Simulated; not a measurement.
# BP (F-43m):V_B, thermodynamic levels from a 54-atom cell

Aim: at which Fermi levels does V_B in BP (F-43m) change its charge? The model is a cell of 54 host atoms with 1 B taken out.

Program: an electronic-structure code. Level of theory: place-levels on r2SCAN runs: charge-transition levels and formation energies with image-charge correction and potential alignment at the atomic sites; PAW set soft_1. Results are calculated unless marked as measured.

**1. Starting point**

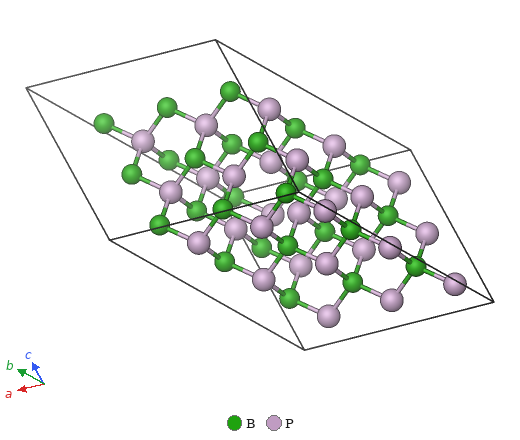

The cell as given, from a free direction (boron green, phosphorus pink).

The cell holds 53 atoms: 26 B and 27 P. Its edges and angles: a = 9.623 Å, b = 9.623 Å, c = 9.623 Å, α = 60.0°, β = 60.0°, γ = 60.0°. It derives from BP (space group F-43m). Nearest the centre at fractional (0.667, 0.333, 0.667): P22 at 1.96 Å, P24 at 1.96 Å, P40 at 1.96 Å, P28 at 1.96 Å, B52 at 3.21 Å, B41 at 3.21 Å, B35 at 3.21 Å, B29 at 3.21 Å.

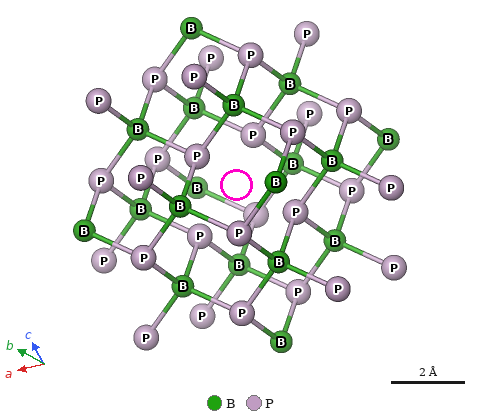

The atoms within 5 Å of the centre. A ring marks the centre wherever it is empty.

Known beforehand: the electronic dielectric constant, 9.31, and the static one, 9.42, computed on the host (DFPT, PBEsol, on the r2SCAN cell), and a cell off the functional's own equilibrium shifts the ionic part.

The cell's shortest repeat is 9.6 Å.

**2. Charge states**

A transition level is the Fermi level at which two charge states cost the same, so each charge needs its own total energy, at its own relaxed structure.

Random displacements of about 0.05 Å break the site symmetry at the start, so that the relaxation can reach a distorted minimum if there is one. Forces are taken on a 2×2×2 shifted mesh. The cell holds 3 electrons more than the neutral one, with a uniform background that keeps it neutral on the whole.

The sampling was tested on the host first: at the k-points planned (1x1x1 shifted 0.25 0.25 0.25) its energy lies 0.152 eV an atom from the dense-mesh value, so the final energies take a denser sampling.

One of the inputs; charge, spin and start change from state to state.

qm3.relax/input.yaml reads:

```yaml
crystal:
  lattice:
    - [0.0, 6.80455623, 6.80455623]
    - [6.80455623, 0.0, 6.80455623]
    - [6.80455623, 6.80455623, 0.0]
  atoms:
    - { symbol: B, position: [0.0, 0.0, 0.0] }
    - { symbol: P, position: [0.25, 0.25, 0.25] }
[... 2 atom lines left out ...]
    - { symbol: B, position: [0.0, 0.0, 0.66666667] }
    - { symbol: P, position: [0.25, 0.25, 0.91666667] }
[... 2 atom lines left out ...]
    - { symbol: B, position: [0.0, 0.33333333, 0.33333333] }
    - { symbol: P, position: [0.25, 0.58333333, 0.58333333] }
    - { symbol: B, position: [0.0, 0.33333333, 0.66666667] }
[... 10 atom lines left out ...]
    - { symbol: P, position: [0.58333333, 0.25, 0.58333333] }
[... 1 atom line left out ...]
    - { symbol: P, position: [0.58333333, 0.25, 0.91666667] }
    - { symbol: B, position: [0.33333333, 0.33333333, 0.0] }
    - { symbol: P, position: [0.58333333, 0.58333333, 0.25] }
[... 1 atom line left out ...]
    - { symbol: P, position: [0.58333333, 0.58333333, 0.58333333] }
    - { symbol: B, position: [0.33333333, 0.33333333, 0.66666667] }
[... 5 atom lines left out ...]
    - { symbol: B, position: [0.33333333, 0.66666667, 0.66666667] }
    - { symbol: P, position: [0.58333333, 0.91666667, 0.91666667] }
    - { symbol: B, position: [0.66666667, 0.0, 0.0] }
[... 2 atom lines left out ...]
    - { symbol: P, position: [0.91666667, 0.25, 0.58333333] }
    - { symbol: B, position: [0.66666667, 0.0, 0.66666667] }
[... 1 atom line left out ...]
    - { symbol: B, position: [0.66666667, 0.33333333, 0.0] }
[... 1 atom line left out ...]
    - { symbol: B, position: [0.66666667, 0.33333333, 0.33333333] }
[... 4 atom lines left out ...]
    - { symbol: B, position: [0.66666667, 0.66666667, 0.33333333] }
[... 1 atom line left out ...]
    - { symbol: B, position: [0.66666667, 0.66666667, 0.66666667] }
    - { symbol: P, position: [0.91666667, 0.91666667, 0.91666667] }
  host:
    repeats: [3, 3, 3]
    atoms:
      - { symbol: B, position: [0.0, 0.0, 0.0] }
      - { symbol: P, position: [0.75, 0.75, 0.75] }
total_charge: -3
basis:
  ecutwfc: 500
  xc_grid: 2
hamiltonian:
  xc: r2scan
  pseudopotentials: { kind: paw, paw: { folder: soft_1 } }
kpoints:
  mp_grid: { grid: [2, 2, 2], shift: [0.5, 0.5, 0.5] }
scf:
  occupations: { method: fixed }
  max_iter: 80
output:
  forces: true
  charged_corrections:
    epsilon: 9.31
    static_epsilon: 9.42
    defect_position: [0.666667, 0.333333, 0.666667]
relax:
  f_tol: 0.02
  max_steps: 80
  random_displacement: { amplitude: 0.05, seed: 2554 }
checkpoint:
  write: "../qm3.relax.run"
  compress: false
  write_wavefunctions: true
  write_every: 100000
```

Run with:

```bash
dft run input.yaml --threads 4 --pin off --max-ram 7536MiB --backend cpu --events-out ev --progress --plain --runs-dir out
```

The run of this state that the levels use, under r2SCAN:

qm3.point/input.yaml reads:

```yaml
crystal:
  checkpoint: "../qm3.relax.run"
  host: checkpoint
total_charge: -3
basis:
  ecutwfc: 500
  xc_grid: 2
hamiltonian:
  xc: r2scan
  pseudopotentials: { kind: paw, paw: { folder: soft_1 } }
kpoints:
  mp_grid: { grid: [2, 2, 2], shift: [0.5, 0.5, 0.5] }
scf:
  occupations: { method: fixed }
  max_iter: 80
output:
  forces: true
  eigenvalues: true
  charged_corrections:
    epsilon: 9.31
    static_epsilon: 9.42
    defect_position: [0.666667, 0.333333, 0.666667]
  eigenstates: { localisation: true }
  populations: true
  band_densities: [{ bands: [v1, v1] }, { bands: [c1, c1] }]
  write_density: true
  write_potential: true
  volumetric_format: npy
checkpoint:
  read: "../qm3.relax.run"
  write: "../qm3.point.run"
  compress: false
  write_wavefunctions: false
  write_every: 100000
```

Relaxations under r2SCAN at a 2×2×2 shifted mesh; times on 4 threads of Arm Neoverse V1, shared host:

```tsv
charge	moment (μB)	occupations	outcome	steps	largest displacement against the far atoms (Å)	time
−3	0	fixed	converged	8	0.10	3 min
−2	1	fixed	timeout	15	-	18 min
−1	0	fixed	converged	10	0.07	4 min
−1	2	fixed	converged	5	0.01	5.2 min
0	1	fixed	converged	5	0.04	5.6 min
0	3	fixed	converged	6	0.04	5.9 min
+1	0	fixed	converged	7	0.11	2.9 min
+1	2	fixed	converged	5	0.08	5.5 min
−3	2	fixed	converged	13	0.06	16 min
```

Single points under r2SCAN at a 2×2×2 shifted mesh; times on 4 threads of Arm Neoverse V1, shared host:

```tsv
charge	moment (μB)	occupations	outcome	time
−3	0	fixed	converged	37 s
−1	0	fixed	converged	27 s
−1	2	fixed	converged	60 s
0	1	fixed	converged	53 s
0	3	fixed	converged	48 s
+1	0	fixed	converged	24 s
+1	2	fixed	converged	55 s
−3	2	fixed	converged	54 s
```

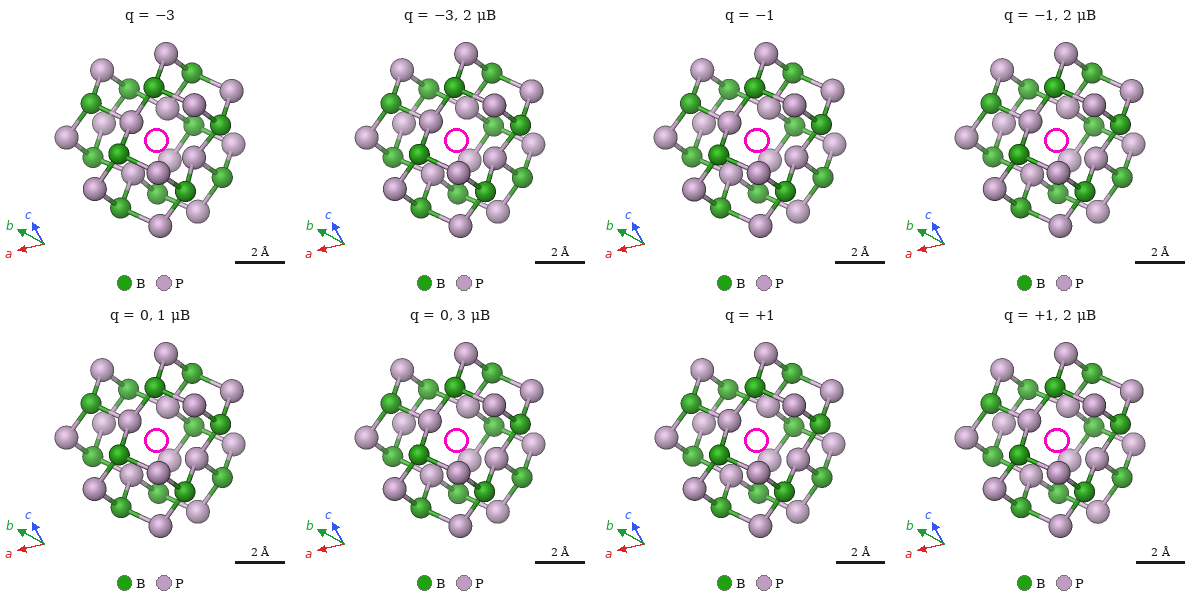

The structures near the centre after relaxation with r2SCAN, by charge. A ring marks the centre wherever it is empty.

Distances (Å) from the ideal centre to the nearest atoms after relaxation with r2SCAN:

```tsv
charge	moment (μB)	1.	2.	3.	4.	5.	6.
−3	0	P 1.86	P 1.88	P 1.88	P 1.89	B 3.18	B 3.19
−3	2	P 1.90	P 1.91	P 1.91	P 1.92	B 3.17	B 3.18
−1	0	P 1.93	P 1.94	P 1.95	P 1.95	B 3.15	B 3.16
−1	2	P 1.96	P 1.96	P 1.96	P 1.96	B 3.20	B 3.20
0	1	P 1.99	P 1.99	P 1.99	P 2.00	B 3.19	B 3.19
0	3	P 1.99	P 2.00	P 2.00	P 2.01	B 3.20	B 3.20
+1	0	P 2.03	P 2.04	P 2.04	P 2.07	B 3.19	B 3.19
+1	2	P 2.01	P 2.04	P 2.04	P 2.05	B 3.18	B 3.19
```

**3. Placing the levels, r2SCAN**

A charged cell interacts with its images and the background, and its potential has another zero than the host's. place-levels removes the first by a point-charge model, screened by the static dielectric constant since the ions have relaxed around the charge, and the second by comparing potentials at atoms far from the defect.

The host is a run of the defect-free crystal in the same cutoffs, grids and k-points, so that basis and sampling errors cancel in part in the differences. The host is run in a cell of 2 atoms on a matching mesh. Its band edges are searched through the zone by a band path, so the gap is smaller than, or equal to, that on the mesh. Chemical potentials are energies per atom of B (alpha-rhombohedral (B12)), run with the same functional and cutoff.

levels.point.yaml reads:

```yaml
host:
  run: host.point.run
states: [qm3.point.run, qm1.point.run, qm1_M2.point.run, q0_M1.point.run, q0_M3.point.run, qp1.point.run, qp1_M2.point.run, qm3_M2.point.run]
geometry_from:
  qm3.point.run: qm3.relax.run
  qm1.point.run: qm1.relax.run
  qm1_M2.point.run: qm1_M2.relax.run
  q0_M1.point.run: q0_M1.relax.run
  q0_M3.point.run: q0_M3.relax.run
  qp1.point.run: qp1.relax.run
  qp1_M2.point.run: qp1_M2.relax.run
  qm3_M2.point.run: qm3_M2.relax.run
  host.point.run: host.relax.run
chemical_potentials:
  B:
    energy: -156.554104
    dataset: <sha256 of the dataset>
epsilon: 9.31
static_epsilon: 9.42
vertical:
  - { from: qm3.point.run, to: qm3.point_neutral.run }
  - { from: qm1.point.run, to: qm1.point_neutral.run }
  - { from: qm1_M2.point.run, to: qm1_M2.point_neutral.run }
  - { from: qp1.point.run, to: qp1.point_neutral.run }
  - { from: qp1_M2.point.run, to: qp1_M2.point_neutral.run }
  - { from: qm3_M2.point.run, to: qm3_M2.point_neutral.run }
```

Run with:

```bash
dft place-levels levels.point.yaml -- --threads 4 --pin off --max-ram 7536MiB
```

Numbers of over 12 decimals in the logs are rounded to 6 here.

The program printed:

```text
[... repeated set-up lines and file paths are left out, and long positions are rounded to six places ...]
(+1/0) 0.248 eV above the valence edge, 1.159 eV under the conduction edge
(0/-1) 0.707 eV above the valence edge, 0.700 eV under the conduction edge
(-1/-3) 1.440 eV above the valence edge (+1.775 eV without the band-filling correction), in the conduction band
formation energy of charge +1: +3.914 eV with the Fermi level at the valence edge
formation energy of charge 0: +4.162 eV with the Fermi level at the valence edge
formation energy of charge -1: +4.869 eV with the Fermi level at the valence edge
formation energy of charge -3: +7.749 eV with the Fermi level at the valence edge
vertical -3 to 0: no energy, since no alignment is typed
  the change from vertical[0].from (qm3.point.run) to vertical[0].to (qm3.point_neutral.run): by its potential at epsilon 9.31 it stands at 0.632 0.295 0.627, with an rms radius of about 2.4 Å (1.4 1.4 1.4 Å across the planes of the cell's vectors); [...]
vertical -1 to 0: no energy, since no alignment is typed
  the change from vertical[1].from (qm1.point.run) to vertical[1].to (qm1.point_neutral.run): by its potential at epsilon 9.31 it stands at 0.613 0.283 0.626, with an rms radius of about 2.2 Å (1.2 1.3 1.4 Å across the planes of the cell's vectors); [...]
vertical -1 to 0: no energy, since no alignment is typed
  the change from vertical[2].from (qm1_M2.point.run) to vertical[2].to (qm1_M2.point_neutral.run): by its potential at epsilon 9.31 it stands at 0.641 0.290 0.623, with an rms radius of about 2.8 Å (1.7 1.5 1.5 Å across the planes of the cell's vectors); [...]
vertical +1 to 0: no energy, since no alignment is typed
[...]
of states[1] (qm1.point.run): it parts from the run at its places by a charge that spreads by about 1.4 Å along one vector (1.4 Å or more is wide), by its potential at epsilon 9.31, taken for that of held ions (one typed too small widens it), where the cell [...]
  of states[7] (qm3_M2.point.run): it parts from the run at its places by a charge that spreads by about 1.8 Å along one vector (1.4 Å or more is wide), by its potential at epsilon 9.31, taken for that of held ions (one typed too small widens it), where the [...]
  of vertical[0].from (qm3.point.run): it parts from the run at its places by a charge that spreads by about 1.4 Å along one vector (1.4 Å or more is wide), by its potential at epsilon 9.31, taken for that of held ions (one typed too small widens it), where [...]
  of vertical[0].to (qm3.point_neutral.run): band_overlap_at_count; stability_check_not_made
  of vertical[1].from (qm1.point.run): band_overlap_at_count; of the run under geometry_from: band_overlap_at_count; [...]
  of vertical[1].to (qm1.point_neutral.run): band_overlap_at_count; stability_check_not_made
  of vertical[2].from (qm1_M2.point.run): stability_check_not_made; [...]
  of vertical[2].to (qm1_M2.point_neutral.run): band_overlap_at_count; stability_check_not_made
  of vertical[3].to (qp1.point_neutral.run): band_overlap_at_count; stability_check_not_made
  of vertical[4].from (qp1_M2.point.run): its moments are held at its close (magnetization.spin_locking), by a field of 0.155 eV a Bohr magneton, and its energy and levels are of the state that this holds: a run that lets them go can end lower; [...]
  of vertical[4].to (qp1_M2.point_neutral.run): it set out from the moments of a save, which an earlier run chose (saved_moments_taken); band_overlap_at_count; stability_check_not_made
  of vertical[5].from (qm3_M2.point.run): its moments are held at its close (magnetization.spin_locking), by a field of 0.406 eV a Bohr magneton, and its energy and levels are of the state that this holds: a run that lets them go can end lower; [...]
  of vertical[5].to (qm3_M2.point_neutral.run): band_overlap_at_count; stability_check_not_made
```

Elapsed: 0.88 s, on 4 threads of Arm Neoverse V1, shared host.

Levels between the charges placed, in eV above the valence top:

```tsv
	gap (eV)	(+1/0)	(0/−1)	(−1/−3)
r2SCAN	1.41	0.25	0.71	1.44
```

Corrections by state:

```tsv
charge	moment (μB)	image terms and alignment (eV)	band filling (eV)	ε used	over the lowest of its charge, as the program ranks them, band filling apart (eV)
+1	0.0	-0.076	-	9.42	0.000
0	1.0	0.000	-	-	0.000
−1	2.0	0.438	-	9.42	0.000
−3	0.0	2.554	-0.671	9.42	0.000
+1	2.0	-0.065	-	9.42	0.493
0	3.0	0.000	-	-	0.335
−1	0.0	0.446	-	9.42	0.191
−3	2.0	2.432	-	9.42	0.655
```

The charged structures listed were also run neutral, and place-levels reads from each pair, by the potential or the spins, how wide the charge is by which they differ; that can be the carrier of either run.

```tsv
charge	rms radius (Å)	spread where it is widest against the cell (Å)	wide from (Å)	reading
+1	2.2	1.35	1.36	narrow
−1	2.8	1.74	1.36	wide
−3	2.4	1.44	1.36	wide
```

The neutral runs of these pairs need not share the spin of the lowest neutral state, and very wide values only mean spread over the cell.

From the program's caveats on the states, each cut to its opening words:

- charge +1: its alignment with the host at atomic sites is doubtful: the mean over the far sites moves by -0.1995 eV from their farther parts to their nearer, more than [...]
- charge 0 (1 μB): its alignment with the host at atomic sites is doubtful: the mean over the far sites moves by -0.0578 eV from their farther parts to their nearer, more than [...]
- charge 0 (1 μB), +1 (2 μB), −1, −3 (2 μB): filled levels lie above empty ones at the fixed electron count
- charge 0 (1 μB), −1 (2 μB), +1 (2 μB), 0 (3 μB), −3 (2 μB): flagged: stability check not made
- charge −1 (2 μB): it parts from the run at its places by a charge that spreads by about 1.7 Å along one vector (1.4 Å or more is wide), by its potential at epsilon 9.31, taken [...]
- charge −1 (2 μB): its alignment with the host at atomic sites is doubtful: the mean over the far sites moves by +0.0681 eV from their farther parts to their nearer, more than [...]
- charge −3, +1 (2 μB), −1: it parts from the run at its places by a charge that spreads by about 1.4 Å along one vector (1.4 Å or more is wide), by its potential at epsilon 9.31, taken [...]
- charge −3: a band-filling correction moves a carrier to the host's band edge, which changes its energy by -0.671 eV
- charge −3: its alignment with the host at atomic sites is doubtful: the mean over the far sites moves by +0.2845 eV from their farther parts to their nearer, more than [...]
- charge +1 (2 μB): its alignment with the host at atomic sites is doubtful: the mean over the far sites moves by -0.1594 eV from their farther parts to their nearer, more than [...]
- charge +1 (2 μB): its moments are held at its close (magnetization.spin_locking), by a field of 0.155 eV a Bohr magneton, and its energy and levels are of the state that this [...]
- charge 0 (3 μB): its moments are held at its close (magnetization.spin_locking), by a field of 0.043 eV a Bohr magneton, and its energy and levels are of the state that this [...]
- charge −1: its alignment with the host at atomic sites is doubtful: the mean over the far sites moves by +0.0654 eV from their farther parts to their nearer, more than [...]
- charge −3 (2 μB): it parts from the run at its places by a charge that spreads by about 1.8 Å along one vector (1.4 Å or more is wide), by its potential at epsilon 9.31, taken [...]

Chemical potentials of the elements' reference phases, run alike. Formation energy by charge state (elemental references; gap 1.41 eV):

```tsv
charge	at valence top (eV)	at conduction bottom (eV)	correction included (eV)
+1	3.91	5.32	-0.08
0	4.16	4.16	0.00
−1	4.87	3.46	0.44
−3	7.75	3.53	1.88
```

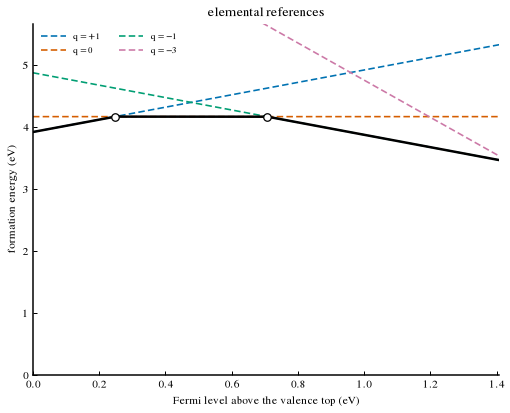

Formation energy against Fermi level; the thick line follows the lowest charge state and circles mark the transition levels.

**4. What came out**

```yaml
gap_of_the_host: 1.41 eV (r2SCAN)
level_plus_1_over_0: 0.25 eV above the valence top
level_0_minus_1: 0.71 eV above the valence top
level_minus_1_minus_3: 1.44 eV above the valence top, past the conduction bottom (1.78 eV above the valence top without the band-filling term)
lowest_of_the_charges_placed_just_above_the_valence_top_0p02_ev: +1
lowest_of_the_charges_placed_just_below_the_conduction_bottom_0p02_ev: −1
lowest_formation_energy_at_mid_gap_of_the_charges_run_elemental_references: 4.16 eV
```

In words: Of the charges placed (−3, −1, 0 and +1), the lowest changes at 0.25 eV (+1/0) and 0.71 eV (0/−1) above the valence top, in a gap of 1.41 eV. Charge −2 is missing from the list. Charges above +1 were not placed, so these runs say nothing of levels that involve them. States placed: +1 at 0 μB and 2 μB; 0 at 1 μB and 3 μB; −1 at 2 μB and 0 μB; −3 at 0 μB and 2 μB. Other spin states or structures, where not listed, weren't placed. The program finds carriers beyond a band edge of the host and adds a band-filling term at charge −3 (-0.67 eV); steps to such a charge show no bound level, and a defect level inside a band would be read the same way. Corrections reach 2.6 eV, so the cell is small for these charges and their levels are rough. Charge −2 was tried but is not among the states placed, since no run of it finished at this stage. The program doubts the alignment of potentials for at least one state, a sign that the cell is small. Limits: r2SCAN makes the gap too small and tends to spread out bound carriers.

[Logs are printed without paths, hosts, clocks, repeated set-up lines and the standing remarks that a program may print on its own settings, such as how far it seeks lower states.]

[Hosts, paths, dates, database ids (printed as entryN), source tags and the programs' standing remarks are cut or masked in the printed files.]

[Where a table of states has a column of steps, it counts the stored structures, which are thinned; the runs took as many ionic steps or more.]

[A defect's name tells the site on which it was built; relaxed atoms can leave that site.]

[For some hosts the program warned that the k-mesh of the response run may be too coarse for force constants and the static dielectric constant; such warnings are not shown here.]
